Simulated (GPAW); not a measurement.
SrHfO3 (Pm-3m), treated twice.

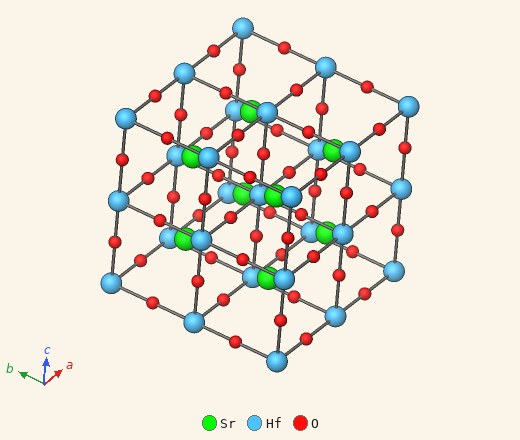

The structure (strontium green, hafnium blue, oxygen red). 2×2×2 cells are drawn. Some periodic images of atoms are drawn too.

```cif
data_structure
_symmetry_space_group_name_H-M 'P 1'
_symmetry_Int_Tables_number 1
_cell_length_a 4.1138
_cell_length_b 4.1138
_cell_length_c 4.1138
_cell_angle_alpha 90.000
_cell_angle_beta 90.000
_cell_angle_gamma 90.000
_cell_volume 69.62
loop_
_atom_site_label
_atom_site_type_symbol
_atom_site_fract_x
_atom_site_fract_y
_atom_site_fract_z
_atom_site_occupancy
Sr1 Sr 0.50000 0.50000 0.50000 1
Hf2 Hf 0.00000 0.00000 0.00000 1
O3 O 0.50000 0.00000 0.00000 1
O4 O 0.00000 0.50000 0.00000 1
O5 O 0.00000 0.00000 0.50000 1
```

The cell and positions come from the Crystallography Open Database and are kept as given unless a step says otherwise. Spin-orbit coupling is left out unless a run names it.

The first (GPAW, one-shot HSE06 on LDA, PAW, 4×4×4 mesh, static) moved the gap on the mesh from 3.61 eV to 5.82 eV.

Q: What gap does the second give (GPAW, one-shot Hartree-Fock on LDA, PAW, 4×4×4 mesh, static)?

14.21 eV, that is +8.39 eV from the first. Without screening, exchange opens the gap far too much.

The 4×4×4 mesh is coarse for this cell, which bears on the long-range parts of exchange and screening.

Wall times in the study that this comes from, which may hold more runs than are used here (GPAW, SrHfO3, 5 atoms, cutoff 600 eV), all on 4 MPI ranks of Arm Neoverse V2, shared host:

| run | level | k-mesh | wall time |
| --- | --- | --- | --- |
| SCF | LDA | 6×6×6 | 11 s |
| hybrid levels | HSE06 on LDA | 4×4×4 | 3.8 s |
| hybrid levels | Hartree-Fock on LDA | 4×4×4 | 3.8 s |

Each time is that of one step. Some steps read the files of earlier runs, which need not all be listed here.

[Paths, hosts, dates, memory and timing lines, banners, echoed tables and standing remarks are left out of the program output.]

[Logs are printed without paths, hosts, clocks, repeated set-up lines and the standing remarks that a program may print on its own settings, such as how far it seeks lower states.]

[Runs of the session that timed out or met a known fault of the program may be left out.]

[Hosts, paths, dates, database ids (printed as entryN), source tags and the programs' standing remarks are cut or masked in the printed files.]
